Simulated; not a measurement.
Atomic calculation for Gd⁺

Gd⁺ (Z = 64, 63 electrons) in the configuration [Xe] 4f7 5d1 6s1 (open shells shared over both j by 2j + 1). Computed at this level: Dirac Kohn-Sham, PBE, spin-unpolarised, spherical densities, point nucleus (the in-house radial solver).

**Results in brief**

- outcome: converged
- total energy: −11279.8504 hartree
- kinetic energy: 12302.3244 hartree
- electron–nucleus energy: −27696.8541 hartree
- Hartree energy: 4364.3249 hartree
- exchange–correlation energy: −249.645589 hartree
- radius at density 0.001 e/bohr³: 4.59 bohr
- SCF iterations: 15
- hardware: 1 CPU thread, shared host

**Input**
```
Z 64
configuration [Xe] 4f7 5d1 6s1
relativity Dirac
functional pbe,pbe
spin unpolarised
j_filling average
nucleus point
c 137.035999084
```

Energies in input and log are in hartree, lengths in bohr.

**Log**
```
1s1/2   1   2.0000       -1839.61407628
2s1/2   1   2.0000        -303.78208532
2p1/2   1   2.0000        -288.44181609
2p3/2   1   4.0000        -262.86854941
3s1/2   1   2.0000         -67.52623558
3p1/2   1   2.0000         -60.88423738
3p3/2   1   4.0000         -55.63820020
3d3/2   1   4.0000         -44.18006100
3d5/2   1   6.0000         -43.03727111
4s1/2   1   2.0000         -13.78787378
4p1/2   1   2.0000         -11.20249976
4p3/2   1   4.0000         -10.03493985
4d3/2   1   4.0000          -5.77816033
4d5/2   1   6.0000          -5.56705293
4f5/2   1   3.0000          -0.56718031
4f7/2   1   4.0000          -0.53939578
5s1/2   1   2.0000          -2.05767737
5p1/2   1   2.0000          -1.34697507
5p3/2   1   4.0000          -1.18697131
5d3/2   1   0.4000          -0.31562184
5d5/2   1   0.6000          -0.30413018
6s1/2   1   1.0000          -0.34079711
Etot -11279.850388734056
Ekin 12302.324389074161
Encl -27696.85407894818
Eh 4364.324890474454
Exc -249.64558933449092
err 9.024349446339584e-09
it 15
```

**Orbitals**

| orbital | occupation | energy (eV) | ⟨r⟩ (bohr) | outer maximum (bohr) |
| --- | --- | --- | --- | --- |
| 1s | 2 | −50058.4 | 0.02190 | 0.0139 |
| 2s | 2 | −8266.3 | 0.09274 | 0.0792 |
| 2p1/2 | 2 | −7848.9 | 0.07746 | 0.0598 |
| 2p3/2 | 4 | −7153.0 | 0.08430 | 0.0656 |
| 3s | 2 | −1837.5 | 0.2440 | 0.224 |
| 3p1/2 | 2 | −1656.7 | 0.2336 | 0.212 |
| 3p3/2 | 4 | −1514.0 | 0.2467 | 0.224 |
| 3d3/2 | 4 | −1202.2 | 0.2187 | 0.178 |
| 3d5/2 | 6 | −1171.1 | 0.2228 | 0.181 |
| 4s | 2 | −375.187 | 0.5527 | 0.516 |
| 4p1/2 | 2 | −304.836 | 0.5647 | 0.520 |
| 4p3/2 | 4 | −273.065 | 0.5942 | 0.546 |
| 4d3/2 | 4 | −157.232 | 0.6300 | 0.554 |
| 4d5/2 | 6 | −151.487 | 0.6404 | 0.563 |
| 5s | 2 | −55.992 | 1.333 | 1.20 |
| 5p1/2 | 2 | −36.653 | 1.494 | 1.30 |
| 5p3/2 | 4 | −32.299 | 1.588 | 1.38 |
| 4f5/2 | 3 | −15.434 | 0.8579 | 0.564 |
| 4f7/2 | 4 | −14.678 | 0.8705 | 0.569 |
| 6s | 1 | −9.274 | 3.663 | 3.22 |
| 5d3/2 | 0.4 | −8.589 | 2.522 | 1.90 |
| 5d5/2 | 0.6 | −8.276 | 2.588 | 1.94 |

**Slater integrals of the outer shells (hartree)**

```csv
integral,value
"F0(5d5/2,5d5/2)",0.3516
"F2(5d5/2,5d5/2)",0.1770
"F4(5d5/2,5d5/2)",0.1147
"F0(5d5/2,5d3/2)",0.3561
"F2(5d5/2,5d3/2)",0.1793
"F4(5d5/2,5d3/2)",0.1162
"G0(5d5/2,5d3/2)",0.3557
"G2(5d5/2,5d3/2)",0.1792
"G4(5d5/2,5d3/2)",0.1162
"F0(5d5/2,6s1/2)",0.2786
"G2(5d5/2,6s1/2)",0.0913
"F0(5d5/2,4f7/2)",0.4598
"F2(5d5/2,4f7/2)",0.1080
"F4(5d5/2,4f7/2)",0.0521
"G1(5d5/2,4f7/2)",0.0542
"G3(5d5/2,4f7/2)",0.0418
"G5(5d5/2,4f7/2)",0.0314
"F0(5d3/2,5d3/2)",0.3608
"F2(5d3/2,5d3/2)",0.1818
"F4(5d3/2,5d3/2)",0.1179
```

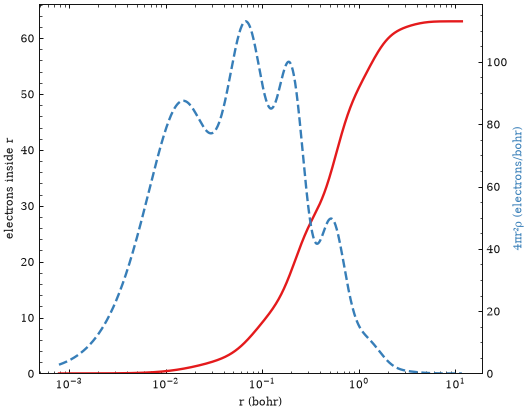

*The number of electrons inside radius r (solid) and the radial density 4πr²ρ (dashed).*

The count levels off at 63 electrons. Half of them lie within 0.422 bohr, 90 % within 1.48 bohr and 99 % within 3.67 bohr. The radial density has minima at 0.0295, 0.123 and 0.372 bohr, where the count stands at 2.0, 11.2 and 29.4; these part the shells that the density resolves.

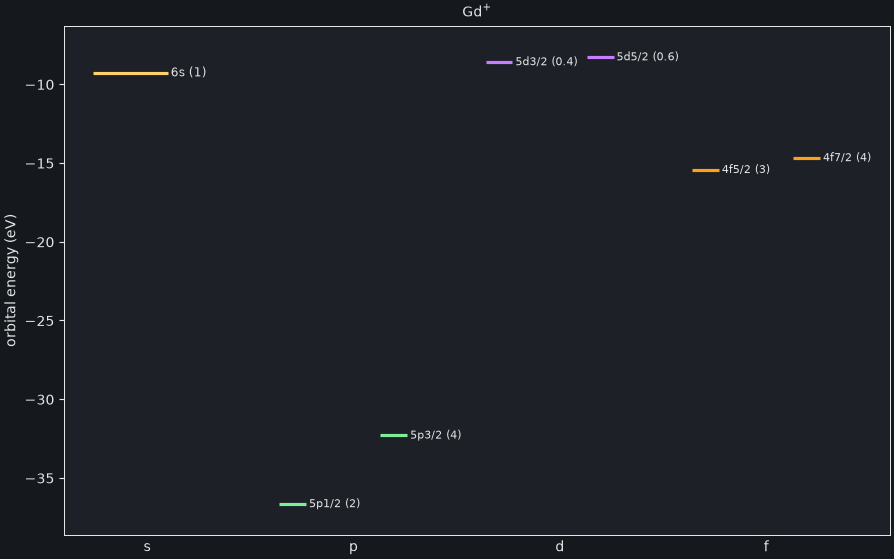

*The outer levels are drawn by angular momentum (occupations in brackets, the lower j at the left of each column).*

The highest occupied level is 5d5/2 at −8.28 eV. The highest 5 occupied levels, from the top down, are 5d5/2 (−8.28 eV), 5d3/2 (−8.59 eV), 6s (−9.27 eV), 4f7/2 (−14.7 eV), 4f5/2 (−15.4 eV). Spin-orbit splittings: 5d 0.313 eV, 4f 0.756 eV, 5p 4.35 eV.

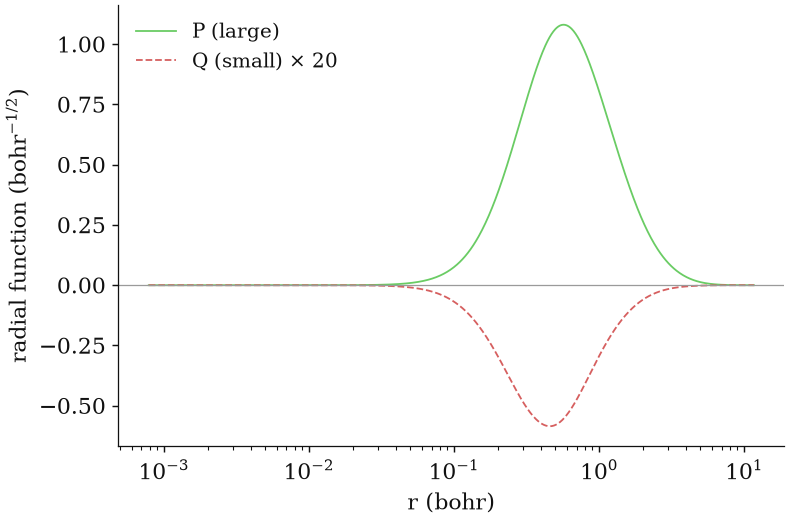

*The large and small radial components of one occupied spinor.*

It is 4f7/2. The spinor has κ = −4: the large component has l = 3 and 0 radial nodes, the small one has l = 4. The small component carries 0.053 % of the norm; ⟨r⟩ = 0.871 bohr and the eigenvalue is −14.7 eV. The nodes of P give n − l − 1 and its extent picks the shell; Q has as many nodes as P for κ < 0 and one more for κ > 0.

The run behind this took 0.25 s of wall time on one thread (processor not recorded).
